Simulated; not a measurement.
# Bands of Ga₂AsP along high-symmetry lines

Ga₂AsP in the trigonal space group R3m, a = 3.922 Å and c = 19.226 Å. These bands were computed with PBEsol (a plane-wave cutoff of 420 eV and 9 × 9 × 9 k-points). Dots are the computed points. Zero is the top of the valence band.

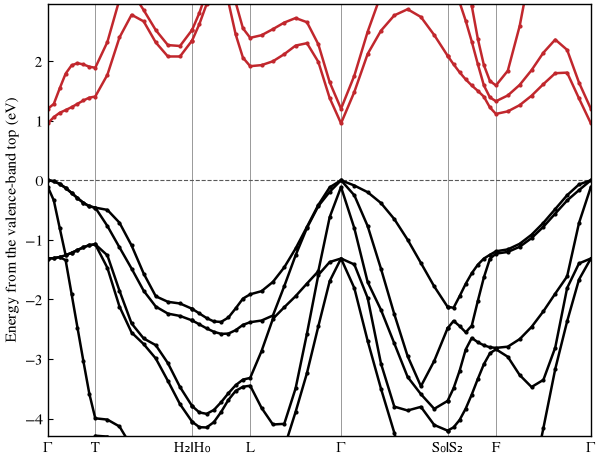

Both band edges lie at Γ on this path. The gap is 0.96 eV and direct on this path, to within 0.01 eV. Gaps from PBEsol tend to fall short of measured ones, often by a third or more. The run leaves out spin–orbit coupling, which splits some of these bands by up to a few tenths of an eV. The run says nothing on whether this crystal structure is the stable one.

```
point  highest filled (eV)  lowest empty (eV)  difference (eV)
    Γ                 0.00               0.96             0.96
    T                −0.46               1.41             1.87
   H₂                −2.16               2.35             4.50
   H₀                −2.16               2.35             4.50
    L                −1.91               1.92             3.83
   S₀                −2.12               2.09             4.21
   S₂                −2.12               2.09             4.21
    F                −1.19               1.11             2.31
```

Measured cost of the runs behind these results (PBEsol, Ga2AsP, 4 atoms, k-mesh 9×9×9, cutoff 420 eV), all on 2 threads of Intel Xeon Platinum 8488C (Sapphire Rapids), shared host:

| run | dense mesh | wall time |
| --- | --- | --- |
| cell relaxation | – | 21 s |
| SCF, dense-mesh levels and bands, from a saved state | 18×18×18 | 38 s |
